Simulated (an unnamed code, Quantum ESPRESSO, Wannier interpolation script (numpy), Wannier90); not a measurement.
# Spin Hall response of HfPd, part 2 of 3

Aim: the intrinsic spin Hall conductivity of HfPd and its change with filling.

Quantum ESPRESSO and Wannier90; PBE, plane waves, spinors with spin–orbit coupling; Wannier interpolation.

So far. Step 2 (Self-consistent run): The run, held to time reversal, converged; its Fermi energy lies at 17.90 eV on this program's zero. Step 6 (A variant): The number of functions must equal the number of projections that were written, unless a subset of them is selected.

In doubt: a PseudoDojo file used here is known to give poor structures and forces, which bears on pressures, cells, forces and phonons.

### Step 7. Wannier90

Level of this step: PBE plane-wave DFT on spinors with spin-orbit coupling, PseudoDojo norm-conserving fully relativistic potentials; Wannier functions (Wannier90).

Wannier90 first disentangles the subspace, then fixes the gauge.

Input file w.win:

```
num_wann = 36
num_bands = 74
exclude_bands = 1-16
dis_win_max = 56.3
dis_froz_max = 20.9
dis_num_iter = 200
dis_conv_tol = 1e-7
dis_mix_ratio = 0.8
num_iter = 200
conv_tol = 1e-6
conv_window = 4
num_print_cycles = 50
guiding_centres = true
spinors = true
spn_formatted = true
write_u_matrices = true
begin projections
f=0.000000,0.000000,0.000000:s;p;d
f=0.500000,0.500000,0.500000:s;p;d
end projections
begin unit_cell_cart
ang
 3.30558441 0.00000000 0.00000000
 0.00000000 3.30558441 0.00000000
 0.00000000 0.00000000 3.30558441
end unit_cell_cart
begin atoms_frac
Hf 0.00000000 0.00000000 0.00000000
Pd 0.50000000 0.50000000 0.50000000
end atoms_frac
mp_grid = 4 4 4
begin kpoints
 0.0000000000 0.0000000000 0.0000000000
 0.0000000000 0.0000000000 0.2500000000
 0.0000000000 0.0000000000 0.5000000000
 ... (the rest of the uniform mesh)
end kpoints
```

Command:

```
> OMP_NUM_THREADS=1 mpirun -n 2 wannier90.x w > wannier90.out
```

The program printed:

```text
[excerpt: banners, tables of k-points and intermediate centres left out]
                                    SYSTEM
                                    ------
                              Lattice Vectors (Ang)
                    a_1     3.305584   0.000000   0.000000
                    a_2     0.000000   3.305584   0.000000
                    a_3     0.000000   0.000000   3.305584
                   Unit Cell Volume:      36.11975  (Ang^3)
                        Reciprocal-Space Vectors (Ang^-1)
                    b_1     1.900779   0.000000   0.000000
                    b_2     0.000000   1.900779   0.000000
                    b_3     0.000000   0.000000   1.900779
 *----------------------------------------------------------------------------*
 |   Site       Fractional Coordinate          Cartesian Coordinate (Ang)     |
 +----------------------------------------------------------------------------+
 | hf   1   0.00000   0.00000   0.00000   |    0.00000   0.00000   0.00000    |
 | pd   1   0.50000   0.50000   0.50000   |    1.65279   1.65279   1.65279    |
 *----------------------------------------------------------------------------*
                                ------------
                                K-POINT GRID
                                ------------
             Grid size =  4 x  4 x  4      Total points =   64
 *---------------------------------- MAIN ------------------------------------*
 |  Number of Wannier Functions               :                36             |
 |  Number of Objective Wannier Functions     :                36             |
 |  Number of input Bloch states              :                74             |
[... cut ...]
  WF centre and spread    4  (  0.000000,  0.000007, -0.907273 )     1.22986116
  WF centre and spread    5  (  0.907244, -0.000011, -0.000012 )     1.23028057
  WF centre and spread    6  ( -0.907266,  0.000006,  0.000009 )     1.23005791
  WF centre and spread    7  (  0.000006, -0.907271, -0.000011 )     1.23010537
  WF centre and spread    8  (  0.000001, -0.907271,  0.000010 )     1.22992021
  WF centre and spread    9  (  0.000014, -0.000001,  0.907272 )     1.22983044
  WF centre and spread   10  ( -0.000000,  0.000007,  0.907250 )     1.23023884
  WF centre and spread   11  (  0.000005, -0.000000, -0.000005 )     1.19363949
  WF centre and spread   12  (  0.000000, -0.000000,  0.000004 )     1.19364316
  WF centre and spread   13  ( -0.000000, -0.000002, -0.000005 )     1.19364592
  WF centre and spread   14  ( -0.000000,  0.000002,  0.000004 )     1.19364440
  WF centre and spread   15  ( -0.907276,  0.000003, -0.000011 )     1.22980771
  WF centre and spread   16  (  0.907262,  0.000009,  0.000011 )     1.23005884
  WF centre and spread   17  (  0.000005,  0.000001,  0.000000 )     1.19364640
  WF centre and spread   18  (  0.000000,  0.000003,  0.000000 )     1.19364607
  WF centre and spread   19  (  2.384371,  1.648263,  1.652497 )     1.06146557
  WF centre and spread   20  (  0.921148,  1.651792,  1.652334 )     1.06147415
  WF centre and spread   21  (  1.653124,  1.652613,  2.384450 )     1.06146446
  WF centre and spread   22  (  1.652341,  1.652595,  2.384442 )     1.06146654
  WF centre and spread   23  (  0.921136,  1.656338,  1.653059 )     1.06149351
  WF centre and spread   24  (  2.384439,  1.653738,  1.653230 )     1.06147104
  WF centre and spread   25  (  1.656818,  2.384588,  1.652961 )     1.06164561
  WF centre and spread   26  (  1.651818,  2.384449,  1.652983 )     1.06149437
  WF centre and spread   27  (  1.652566,  1.652989,  0.921151 )     1.06146319
  WF centre and spread   28  (  1.653238,  1.652990,  0.921150 )     1.06146071
  WF centre and spread   29  (  1.652724,  1.652792,  1.652814 )     0.67439348
  WF centre and spread   30  (  1.652796,  1.652792,  1.652803 )     0.67439714
  WF centre and spread   31  (  1.652792,  1.652791,  1.652808 )     0.67439835
  WF centre and spread   32  (  1.652792,  1.652791,  1.652796 )     0.67439786
  WF centre and spread   33  (  1.648838,  0.921340,  1.652602 )     1.06138578
  WF centre and spread   34  (  1.653764,  0.921152,  1.652596 )     1.06148030
  WF centre and spread   35  (  1.652756,  1.653438,  1.652790 )     0.67440762
  WF centre and spread   36  (  1.652795,  1.652824,  1.652792 )     0.67439520
  Sum of centres and spreads ( 29.750285, 29.750290, 29.750259 )    38.70668654
         Spreads (Ang^2)       Omega I      =    32.052108425
        ================       Omega D      =     0.002118677
                               Omega OD     =     6.652459437
    Final Spread (Ang^2)       Omega Total  =    38.706686539
 Writing checkpoint file w.chk... done
 *---------------------------------------------------------------------------*
 |                               PLOTTING                                    |
 *---------------------------------------------------------------------------*
 *===========================================================================*
 *===========================================================================*
 All done: wannier90 exiting
```

Numbers from this step:

| Quantity | Value |
| --- | --- |
| gauge-invariant spread | 32.05 Å² |
| diagonal spread | 0.002119 Å² |
| off-diagonal spread | 6.652 Å² |
| total spread | 38.71 Å² |

### Step 8. Check of the interpolation

Before any sum the model is held against the path.

Input file w.win:

```
(the same file with)
geninterp = true
```

Command:

```
> OMP_NUM_THREADS=1 postw90.x w > geninterp.out
```

The program printed:

```text
[excerpt: banners, tables of k-points and intermediate centres left out]
                                    SYSTEM
                                    ------
                              Lattice Vectors (Ang)
                    a_1     3.305584   0.000000   0.000000
                    a_2     0.000000   3.305584   0.000000
                    a_3     0.000000   0.000000   3.305584
                   Unit Cell Volume:      36.11975  (Ang^3)
                        Reciprocal-Space Vectors (Ang^-1)
                    b_1     1.900779   0.000000   0.000000
                    b_2     0.000000   1.900779   0.000000
                    b_3     0.000000   0.000000   1.900779
 *----------------------------------------------------------------------------*
 |   Site       Fractional Coordinate          Cartesian Coordinate (Ang)     |
 +----------------------------------------------------------------------------+
 | hf   1   0.00000   0.00000   0.00000   |    0.00000   0.00000   0.00000    |
 | pd   1   0.50000   0.50000   0.50000   |    1.65279   1.65279   1.65279    |
 *----------------------------------------------------------------------------*
 *-------------------------------- POSTW90 -----------------------------------*
 |  Number of Wannier Functions               :                36             |
 |  Number of electrons per state             :                 1             |
 |  Scissor shift applied to conduction bands :             0.000             |
 |  Number of valence bands                   :       not defined             |
 |  Fermi energy (eV)                         :             0.000             |
 |  Output verbosity (1=low, 5=high)          :                 1             |
 |  Timing Level (1=low, 5=high)              :                 1             |
[... cut ...]
 |  Global interpolation k-points defined     :                 F             |
 *----------------------------------------------------------------------------*
 *----------------------------------------------------------------------------*
 *------------------------Generic Band Interpolation--------------------------*
 |  Compute Properties at given k-points      :                 T             |
 |  Calculate band gradients                  :                 F             |
 |  Write data into a single file             :                 T             |
 *----------------------------------------------------------------------------*
 *---------------------------------- K-MESH ----------------------------------*
 +----------------------------------------------------------------------------+
 |                    Distance to Nearest-Neighbour Shells                    |
 |                    ------------------------------------                    |
 |          Shell             Distance (Ang^-1)          Multiplicity         |
 |          -----             -----------------          ------------         |
 +----------------------------------------------------------------------------+
 | The b-vectors are chosen automatically                                     |
 | The following shells are used:                       1                     |
 +----------------------------------------------------------------------------+
 |                        Shell   # Nearest-Neighbours                        |
 |                        -----   --------------------                        |
 |                          1               6                                 |
 +----------------------------------------------------------------------------+
 | Completeness relation is fully satisfied [Eq. (B1), PRB 56, 12847 (1997)]  |
 +----------------------------------------------------------------------------+
 |                  b_k Vectors (Ang^-1) and Weights (Ang^2)                  |
 |                  ----------------------------------------                  |
 |            No.         b_k(x)      b_k(y)      b_k(z)        w_b           |
 |            ---        --------------------------------     --------        |
 +----------------------------------------------------------------------------+
 |                           b_k Directions (Ang^-1)                          |
 |                           -----------------------                          |
 |            No.           x           y           z                         |
 |            ---        --------------------------------                     |
 +----------------------------------------------------------------------------+
 Reading restart information from file w.chk :
 written on   at 22:26:13 ... done
 *---------------------------------------------------------------------------*
 |                      Generic Band Interpolation routines                  |
 *---------------------------------------------------------------------------*
 |                                All done.                                  |
 *---------------------------------------------------------------------------*
 *===========================================================================*
 *===========================================================================*
 All done: postw90 exiting
```

Wannier model against the run's bands. Electronic bands along the path, in eV, zero at the Fermi level; # counts the bands kept:

```tsv
point	#11	#12	#13	#14	#15	#16	#17	#18
Γ	-3.15	-3.15	0.74	0.74	0.74	0.74	4.42	4.42
X	-2.93	-2.93	-1.03	-1.03	-0.94	-0.94	0.94	0.94
M	-1.17	-1.17	0.11	0.11	0.66	0.66	1.32	1.32
Γ	-3.15	-3.15	0.74	0.74	0.74	0.74	4.42	4.42
R	-2.21	-2.21	-2.14	-2.14	-2.14	-2.14	4.83	4.83
X	-2.93	-2.93	-1.03	-1.03	-0.94	-0.94	0.94	0.94
```

The same for DFT:

```tsv
point	#11	#12	#13	#14	#15	#16	#17	#18
Γ	-3.15	-3.15	0.74	0.74	0.74	0.74	4.36	4.36
X	-2.93	-2.93	-1.03	-1.03	-0.94	-0.94	0.94	0.94
M	-1.17	-1.17	0.11	0.11	0.66	0.66	1.32	1.32
Γ	-3.15	-3.15	0.74	0.74	0.74	0.74	4.36	4.36
R	-2.21	-2.21	-2.14	-2.14	-2.14	-2.14	4.82	4.82
X	-2.93	-2.93	-1.03	-1.03	-0.94	-0.94	0.94	0.94
```

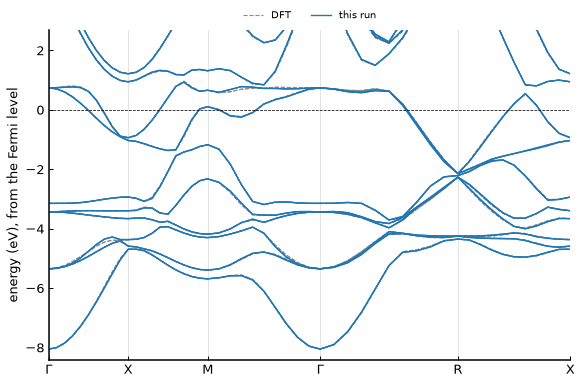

Electronic bands along the path; dashed: DFT.

Numbers from this step:

| Quantity | Value |
| --- | --- |
| miss along the path near the Fermi energy, r.m.s. | 0.019 eV |
| miss along the path near the Fermi energy, largest | 0.0884 eV |

### Step 9. Interpolation on dense meshes

The spin Berry curvature peaks sharply where spin–orbit coupling splits states near the Fermi energy, so the sum is repeated on finer meshes, and a temperature smooths the occupation step.

A script takes Wannier90's subspace and gauge as they are, with no iterations of its own, and reads the exact spin matrices. Pairs of states closer than 0.02 eV are damped in the spin and orbital sums (the key broadening serves the optics alone). Meshes are rounded to multiples of the Wannier mesh, and the results are averaged over the point group, which imposes its zeros and equalities. 

Input file berry.in:

```
seed = w
model = wannier90
reduce_mesh = true
fermi_energy = 17.89669
temperature = 300
threads = 2
electrons = 14
meshes = 24 24 24  52 52 52  76 76 76
outer_window = 9.65 56.3
frozen_window = 9.65 20.9
broadening = 0.2
```

Command:

```
> python berry.py berry.in
```

The program printed:

```text
Wannier interpolation of Berry-phase quantities

 bands 74, functions 36, k-points 64 (4 4 4), neighbours 6
 states in the outer window: 66 to 72; frozen: 16 to 22
 subspace: Omega_I = 32.0521 A^2 [...]; least singular value of the projections 5.69e-02; [...]; share on the trial orbitals 0.9732
 total spread 38.7067 A^2
   n      centre (A)                     spread (A^2)
   1    0.0000    0.9073    0.0000     1.2301
   2    0.0000    0.9073    0.0000     1.2302
   3    0.0000    0.0000   -0.9072     1.2302
   4    0.0000    0.0000   -0.9073     1.2299
   5    0.9072    0.0000    0.0000     1.2303
   6   -0.9073    0.0000    0.0000     1.2301
[...]
sums are averaged over 96 operations of the point group (48 with time reversal)
 Fermi level of the model for 14 electrons at 300 K: 17.8780 eV (-19 meV from the typed one)
 model ready after 5 s

 anomalous Hall conductivity at the Fermi level (S/cm)
   mesh            T = 0: yz          zx          xy    |  T: yz          zx          xy       seconds   points summed
   24   24   24          0.0         0.0         0.0  |         0.0         0.0         0.0      16.1     13824
   52   52   52          0.0         0.0         0.0  |         0.0         0.0         0.0       6.4      5376
   76   76   76          0.0         0.0         0.0  |         0.0         0.0         0.0      16.4     14080
 mesh 24 24 24: spin Hall z:xy x:yz y:zx     388.6     388.6     388.6; orbital    3508.8    3508.8    3508.8; Nernst   0.000   0.000   0.000
 mesh 52 52 52: spin Hall z:xy x:yz y:zx     360.1     360.1     360.1; orbital    3507.7    3507.7    3507.7; Nernst   0.000   0.000   0.000
 mesh 76 76 76: spin Hall z:xy x:yz y:zx     360.1     360.1     360.1; orbital    3520.7    3520.7    3520.7; Nernst   0.000   0.000   0.000
 largest part removed by the averaging on the shifted mesh 24 24 24 (noise of model and mesh): ahc 1, shc 25, ohc 72

 at the Fermi level, T = 300 K: states below 14.001, density of states 1.704 /eV a cell
[...]
plasma energies xx yy zz (eV):    6.274    6.274    6.274
[...]
spin Hall conductivity ((hbar/e) S/cm); rows current, columns field
   x         0.0        0.0        0.0
             0.0        0.0      360.1
             0.0     -360.1        0.0
   y         0.0        0.0     -360.1
             0.0        0.0        0.0
           360.1        0.0        0.0
   z         0.0      360.1        0.0
          -360.1        0.0        0.0
             0.0        0.0        0.0
 orbital (atom-centred) Hall conductivity ((hbar/e) S/cm); rows current, columns field
   x         0.0        0.0        0.0
             0.0        0.0     3520.7
             0.0    -3520.7        0.0
   y         0.0        0.0    -3520.7
             0.0        0.0        0.0
          3520.7        0.0        0.0
   z         0.0     3520.7        0.0
         -3520.7        0.0        0.0
             0.0        0.0        0.0
[...]
done after 44 s
```

Elapsed: 44 s, on 2 threads; peak memory 0.35 GiB.

The model follows the run's bands within 1.5 eV of the Fermi energy to 19 meV r.m.s. and 88 meV at worst, inside the 50 and 400 meV that were set as limits.

On the meshes from coarse to fine the spin Hall component z:xy at 300 K reads 389, 360 and 360 (hbar/e) S/cm. The last step changes it by under 1 %, so at the Fermi energy the sum has settled for this model.

T = 300 K, mesh [76, 76, 76]. Table of spin Hall conductivity, z:xy = x:yz = y:zx by shift of the Fermi energy, zero at the neutral filling:

```tsv
shift of the Fermi energy (eV)	spin Hall conductivity, z:xy = x:yz = y:zx ((hbar/e) S/cm)
-1.4	939
-1.2	491
-1.0	314
-0.8	304
-0.6	379
-0.4	442
-0.2	456
0.0	360
0.2	189
0.4	42
0.6	-210
0.8	-580
1.0	-518
1.2	-387
1.4	-583
```

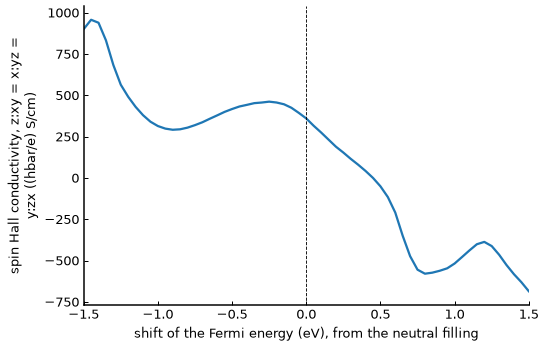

Spin Hall conductivity, z:xy = x:yz = y:zx, plotted against shift of the Fermi energy.

[end of part 2 of 3]

[Logs and program files are shortened in this print: banners, set-up blocks, solver, clock and traceback lines can be left out without a mark of their own.]

[Logs are printed without paths, hosts, clocks, repeated set-up lines and the standing remarks that a program may print on its own settings, such as how far it seeks lower states.]

[Hosts, paths, dates, database ids (printed as entryN), source tags and the programs' standing remarks are cut or masked in the printed files.]

[Where a cell is said to come from a database of computed structures, the database is the Materials Project.]

[Lattice constants of own cells that a recipe calls measured were typed without a cited source.]

[This study's Quantum ESPRESSO runs used version 7.5.]
